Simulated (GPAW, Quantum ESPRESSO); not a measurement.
# Core-hole calculation of the Ni K edge in ZnNi (Pm-3m), part 3 of 4

Do two independent programs agree on the Ni K edge of ZnNi (Pm-3m)? The same cell and functional are run with XSpectra and with GPAW.

Quantum ESPRESSO 7.5 and GPAW 26.7.0; core-hole supercells, plane-wave PAW LDA.

So far. Step 7 (Spectrum with XCH, Ni atom 2 (Quantum ESPRESSO)): The total-energy difference is 8343.80 eV. One term is added: -28.76 eV, since the hole is spin-paired here and a spin-polarised one costs that much less in the free atom (computed apart). The photon energy is then 8315.04 eV. The tabulated edge of the element is 8333 eV. The functional leaves an error in such absolute values: in the free atom LDA prices this hole 17.6 eV below PBE (computed apart), and PBE is itself good to a few eV.

The database entry behind the starting cell is an old determination (1936), so it need not match the best structure at ambient conditions.

### 9. The field without a hole (GPAW)

Level of this step: plane-wave PAW DFT, LDA, self-consistent field (GPAW).

The second program starts from its own ground state, on the same cell and functional.

Input file scf.py:

```python
import numpy as np
from ase import Atoms
from ase.parallel import parprint, paropen
from gpaw import GPAW, PW, FermiDirac, Mixer, MixerDif, setup_paths
from gpaw.test import gen
setup_paths.insert(0, '.')
gen('Ni', name='nch1s', xcname='LDA', corehole=(1, 0, 0), write_xml=True)
from gpaw.mpi import world
world.barrier()

atoms = Atoms('ZnNi',
    cell=[[2.9083, 0, 0],
     [0, 2.9083, 0],
     [0, 0, 2.9083]],
    scaled_positions=[[0.5, 0.5, 0.5],
     [0, 0, 0]],
    magmoms=[0.0, 2.0],
    pbc=True)
atoms.calc = calc = GPAW(legacy_gpaw=True, mode=PW(500), xc='LDA', setups={1: 'nch1s'},
    kpts={'size': (9, 9, 9), 'gamma': True}, occupations=FermiDirac(0.05),
    charge=0, mixer=MixerDif(0.05, 8, 50), maxiter=150,
    convergence={'density': 0.0001}, txt='scf.txt')
energy = atoms.get_potential_energy() + calc.get_reference_energy()
ef = calc.get_fermi_level()
out = dict(energy=energy, fermi=ef, forces=atoms.get_forces().tolist(), magmoms=atoms.get_magnetic_moments().tolist())
parprint(f'all-electron energy {energy:.4f} eV, Fermi level {ef:.4f} eV')
ev = np.array([[calc.get_eigenvalues(k, s) for k in range(len(calc.get_ibz_k_points()))] for s in range(calc.get_number_of_spins())])
out['homo'], out['lumo'], out['counts'] = ev[ev < ef].max(), ev[ev > ef].min(), sorted(set((ev < ef).sum((0, 2)).tolist()))
out['filled'] = (ev[:, 0] < ef).sum(1).tolist()
import json
with paropen('out.json', 'w') as f:
    json.dump(out, f)
```

Started as:

```console
> OMP_NUM_THREADS=1 mpirun -n 4 gpaw python scf.py
```

Numbers of over 12 decimals in the logs are rounded to 6 here.

The log of the run:

```text
Input parameters:
  convergence: {density: 0.0001}
  kpts: {gamma: True,
         size: (9, 9, 9)}
  maxiter: 150
  mixer: {backend: pulay,
          beta: 0.05,
          method: difference,
          nmaxold: 8,
          weight: 50}
  mode: {ecut: 500.0,
         name: pw}
  occupations: {fixmagmom: False,
                name: fermi-dirac,
                width: 0.05}
  setups: {1: nch1s}

Initialize ...

[...]
*s    :     0.784720
3p(6) :    -2.618967     0.052480
4p(0) :    -0.049170     1.003908
3d(8) :    -0.335915     0.225674
*d    :     0.664085
--------------------------------

Diagonalizing with gridspacing h=0.050

state   all-electron     PAW
-------------------------------
4s:      -0.215280    -0.215531
3p:      -2.618967    -2.619713
3d:      -0.335915    -0.336667
*f:                    0.071842
-------------------------------
all-electron energy -90099.3299 eV, Fermi level 7.2871 eV
[key lines of the parts left out:]
Converged after 17 iterations.
Dipole moment: (-0.000000, -0.000000, -0.000000) |e|*Ang
Free energy:    -10.838583
Fermi level: 7.28707
```

The mesh shows no gap, so the system is treated as a metal and the core electron is put at the Fermi level (neutral cell).

### 10. Spectrum without a core hole, Ni atom 2 (GPAW)

Without a hole the spectrum is the empty density of states of the right symmetry on the absorber, weighted by matrix elements. It needs only the small cell and serves as the baseline. The data set with a hole of occupation 0 only carries the core orbital.

Input file xas.py:

```python
import numpy as np
from ase import Atoms
from ase.parallel import parprint, paropen
from gpaw import GPAW, PW, FermiDirac, Mixer, MixerDif, setup_paths
from gpaw.test import gen
setup_paths.insert(0, '.')
gen('Ni', name='nch1s', xcname='LDA', corehole=(1, 0, 0), write_xml=True)
from gpaw.mpi import world
world.barrier()

atoms = Atoms('ZnNi',
    cell=[[2.9083, 0, 0],
     [0, 2.9083, 0],
     [0, 0, 2.9083]],
    scaled_positions=[[0.5, 0.5, 0.5],
     [0, 0, 0]],
    magmoms=[0.0, 2.0],
    pbc=True)
atoms.calc = calc = GPAW(legacy_gpaw=True, mode=PW(500), xc='LDA', setups={1: 'nch1s'},
    kpts={'size': (12, 12, 12), 'gamma': True}, occupations=FermiDirac(0.1),
    charge=0, mixer=MixerDif(0.05, 8, 50), maxiter=150,
    convergence={'density': 0.0001}, txt='scf.txt')
energy = atoms.get_potential_energy() + calc.get_reference_energy()
ef = calc.get_fermi_level()
out = dict(energy=energy, fermi=ef, forces=atoms.get_forces().tolist(), magmoms=atoms.get_magnetic_moments().tolist())
parprint(f'all-electron energy {energy:.4f} eV, Fermi level {ef:.4f} eV')
ev = np.array([[calc.get_eigenvalues(k, s) for k in range(len(calc.get_ibz_k_points()))] for s in range(calc.get_number_of_spins())])
out['homo'], out['lumo'], out['counts'] = ev[ev < ef].max(), ev[ev > ef].min(), sorted(set((ev < ef).sum((0, 2)).tolist()))
out['filled'] = (ev[:, 0] < ef).sum(1).tolist()

from ase.units import Ha
from gpaw.xas import dipole_matrix_elements
nb = int(calc.get_number_of_electrons() / 2) + 23
top = nb
nscf = calc.fixed_density(kpts={'size': (11, 11, 11), 'gamma': True},
    convergence={'eigenstates': 1.0}, txt='nscf.txt')
nscf.diagonalize_full_hamiltonian(nbands=nb)
cell = atoms.cell.array
ops = [cell.T @ U.T @ np.linalg.inv(cell.T) for U in nscf.wfs.kd.symmetry.op_scc]
E = np.arange(-25, 34, 0.1)
fwhm = np.interp(E, [4, 25], [1.44, 3.5])
Y, X, zero, highest = 0, 0, 1e9, 1e9
for spin in range(nscf.get_number_of_spins()):
    wfs = nscf.wfs
    A = dipole_matrix_elements(wfs.setups[1])
    eps = np.zeros((wfs.kd.nibzkpts, nb))
    d = np.zeros((3, A.shape[1], wfs.kd.nibzkpts, nb), complex)
    for kpt in wfs.kpt_u:
        if kpt.s == spin and 1 in kpt.P_ani:
            eps[kpt.k] = kpt.eps_n * Ha
            d[:, :, kpt.k] = (kpt.weight * wfs.nspins / 2) ** 0.5 * np.inner(A, kpt.P_ani[1])
    world.sum(eps)
    world.sum(d)
    T = np.einsum('amkn,bmkn->abkn', d, d.conj()).real
    T = sum(np.einsum('ai,ijkn,bj->abkn', R, T, R) for R in ops) / len(ops)
    empty = eps > ef
    zero, highest = min(zero, eps[empty].min()), min(highest, eps[:, top - 1].min())
    lines = [(eps, T, empty)] if spin == 0 else lines + [(eps, T, empty)]
for eps, T, empty in lines:
    f = np.einsum('aakn->akn', T).reshape(3, -1)
    x = eps.ravel() - zero
    w = np.interp(x, E, fwhm) / 2.35482
    g = np.exp(-0.5 * ((E[:, None] - x) / w) ** 2) / (w * (2 * np.pi) ** 0.5)
    Y = Y + (f * empty.ravel()) @ g.T
    X = X + (f * ~empty.ravel()) @ g.T
out.update(E=E.round(2).tolist(), xas=Y.tolist(), xes=X.tolist(), zero=zero, valid=highest - zero, nk=len(eps), nb=nb)
for i in range(0, len(E), 10):
    parprint(f'{E[i]:7.2f}', *(f'{v:10.3e}' for v in Y[:, i]))
import json
with paropen('out.json', 'w') as f:
    json.dump(out, f)
```

Started as:

```console
> OMP_NUM_THREADS=1 mpirun -n 4 gpaw python xas.py
```

The log of the run:

```text
Input parameters:
  convergence: {density: 0.0001}
  kpts: {gamma: True,
         size: (12, 12, 12)}
  maxiter: 150
  mixer: {backend: pulay,
          beta: 0.05,
          method: difference,
          nmaxold: 8,
          weight: 50}
  mode: {ecut: 500.0,
         name: pw}
  occupations: {fixmagmom: False,
                name: fermi-dirac,
                width: 0.1}
  setups: {1: nch1s}

Initialize ...

[...]
4s:      -0.215280    -0.215531
3p:      -2.618967    -2.619713
3d:      -0.335915    -0.336667
*f:                    0.071842
-------------------------------
all-electron energy -90099.3391 eV, Fermi level 7.3006 eV
 -25.00 3.686e-254 3.686e-254 3.686e-254
 -24.00 2.105e-244 2.105e-244 2.105e-244
 -23.00 7.664e-235 7.664e-235 7.664e-235
 -22.00 1.780e-225 1.780e-225 1.780e-225
[...]
32.00  3.796e-07  3.796e-07  3.796e-07
  33.00  4.033e-07  4.033e-07  4.033e-07
[key lines of the parts left out:]
Converged after 22 iterations.
Dipole moment: (-0.000000, -0.000000, 0.000000) |e|*Ang
Free energy:    -10.858499
Fermi level: 7.30055
```

The Ni K spectrum, Ni atom 2, no core hole (energy from the lowest empty level; intensity scaled to a mean of 1 over the first 20 eV):

| E (eV) | intensity |
| --- | --- |
| -2.0 | 0.00 |
| -0.5 | 0.12 |
| 1.0 | 0.53 |
| 2.5 | 0.44 |
| 4.0 | 0.52 |
| 5.5 | 0.77 |
| 7.0 | 0.90 |
| 8.5 | 0.94 |
| 10.0 | 0.99 |
| 11.5 | 0.99 |
| 13.0 | 1.08 |
| 14.5 | 1.34 |
| 16.0 | 1.64 |
| 17.5 | 1.68 |
| 19.0 | 1.32 |
| 20.5 | 0.93 |
| 22.0 | 0.82 |
| 23.5 | 0.81 |
| 25.0 | 0.94 |
| 26.5 | 1.01 |
| 28.0 | 0.98 |
| 29.5 | 0.97 |
| 31.0 | 1.01 |

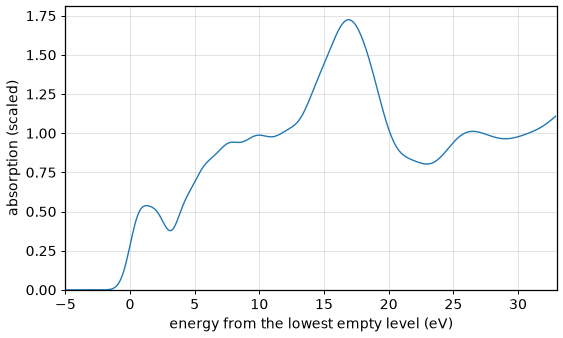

The Ni K edge, Ni atom 2, no core hole: main maxima at 1.3, 16.9 and 26.5 eV.

Main maxima below 30 eV (height): 1.3 eV (0.54), 16.9 eV (1.72) and 26.5 eV (1.01). 

The same matrix elements for filled bands give the Ni K emission of Ni atom 2 (ground-state approximation; energy from the lowest empty level, largest value 1):

| E (eV) | emission |
| --- | --- |
| -24.0 | 0.00 |
| -22.5 | 0.00 |
| -21.0 | 0.00 |
| -19.5 | 0.00 |
| -18.0 | 0.00 |
| -16.5 | 0.00 |
| -15.0 | 0.00 |
| -13.5 | 0.00 |
| -12.0 | 0.00 |
| -10.5 | 0.00 |
| -9.0 | 0.11 |
| -7.5 | 0.69 |
| -6.0 | 0.43 |
| -4.5 | 0.61 |
| -3.0 | 0.78 |
| -1.5 | 0.88 |
| 0.0 | 0.30 |
| 1.5 | 0.00 |
| 3.0 | 0.00 |

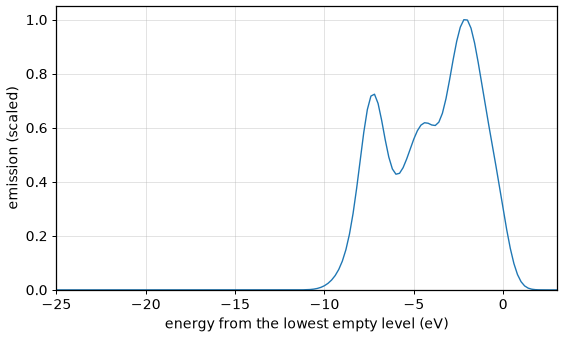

X-ray emission from the filled bands.

Emission maxima: -7.2 eV (0.72) and -2.2 eV (1.00).

### 11. Reference energy of the supercell (GPAW)

Total energies of two programs can't be mixed, so the cell and mesh of GPAW's hole run get a reference energy of their own.

Edit scf.py of step 9 so:

```diff
@@ -10,12 +10,26 @@
 
-atoms = Atoms('ZnNi',
-    cell=[[2.9083, 0, 0],
-     [0, 2.9083, 0],
-     [0, 0, 2.9083]],
-    scaled_positions=[[0.5, 0.5, 0.5],
-     [0, 0, 0]],
-    magmoms=[0.0, 2.0],
+atoms = Atoms('Zn8Ni8',
+    cell=[[5.8166, 0, 0],
+     [0, 5.8166, 0],
+     [0, 0, 5.8166]],
+    scaled_positions=[[0.25, 0.25, 0.25],
+     [0.25, 0.25, 0.75],
+     [0.25, 0.75, 0.25],
+     [0.75, 0.25, 0.25],
+     [0.25, 0.75, 0.75],
+     [0.75, 0.25, 0.75],
+     [0.75, 0.75, 0.25],
+     [0.75, 0.75, 0.75],
+     [0, 0, 0],
+     [0, 0, 0.5],
+     [0, 0.5, 0],
+     [0.5, 0, 0],
+     [0, 0.5, 0.5],
+     [0.5, 0, 0.5],
+     [0.5, 0.5, 0],
+     [0.5, 0.5, 0.5]],
+    magmoms=[0.0, 0.0, 0.0, 0.0, 0.0, 0.0, 0.0, 0.0, 2.0, 2.0, 2.0, 2.0, 2.0, 2.0, 2.0, 2.0],
     pbc=True)
-atoms.calc = calc = GPAW(legacy_gpaw=True, mode=PW(500), xc='LDA', setups={1: 'nch1s'},
-    kpts={'size': (9, 9, 9), 'gamma': True}, occupations=FermiDirac(0.05),
+atoms.calc = calc = GPAW(legacy_gpaw=True, mode=PW(500), xc='LDA', setups={8: 'nch1s'},
+    kpts={'size': (4, 4, 4), 'gamma': True}, occupations=FermiDirac(0.1),
     charge=0, mixer=MixerDif(0.05, 8, 50), maxiter=150,
```

Started as:

```console
> OMP_NUM_THREADS=1 mpirun -n 4 gpaw python scf.py
```

The log of the run:

```text
Input parameters:
  convergence: {density: 0.0001}
  kpts: {gamma: True,
         size: (4, 4, 4)}
  maxiter: 150
  mixer: {backend: pulay,
          beta: 0.05,
          method: difference,
          nmaxold: 8,
          weight: 50}
  mode: {ecut: 500.0,
         name: pw}
  occupations: {fixmagmom: False,
                name: fermi-dirac,
                width: 0.1}
  setups: {8: nch1s}

Initialize ...

[...]
*s    :     0.784720
3p(6) :    -2.618967     0.052480
4p(0) :    -0.049170     1.003908
3d(8) :    -0.335915     0.225674
*d    :     0.664085
--------------------------------

Diagonalizing with gridspacing h=0.050

state   all-electron     PAW
-------------------------------
4s:      -0.215280    -0.215531
3p:      -2.618967    -2.619713
3d:      -0.335915    -0.336667
*f:                    0.071842
-------------------------------
all-electron energy -720794.7160 eV, Fermi level 7.2437 eV
[key lines of the parts left out:]
Converged after 21 iterations.
Dipole moment: (0.000000, -0.000000, -0.000000) |e|*Ang
Free energy:    -86.881800
Fermi level: 7.24373
```

Reference energy: -720794.716 eV with the cores included.

[end of part 3 of 4]

[Banner, clock and machine lines of the logs are left out without a mark of their own.]

[Logs are printed without paths, hosts, clocks, repeated set-up lines and the standing remarks that a program may print on its own settings, such as how far it seeks lower states.]

[Hosts, paths, dates, database ids (printed as entryN), source tags and the programs' standing remarks are cut or masked in the printed files.]

[Lists of maxima count a maximum above −3 eV only where it reaches 4 % of the highest in the window and stands out from its surroundings by 2 % of it (1.5 % where it reaches 55 %); shoulders and weaker maxima are passed over, and of the rest the first, up to two pre-edge ones and the few strongest are named.]
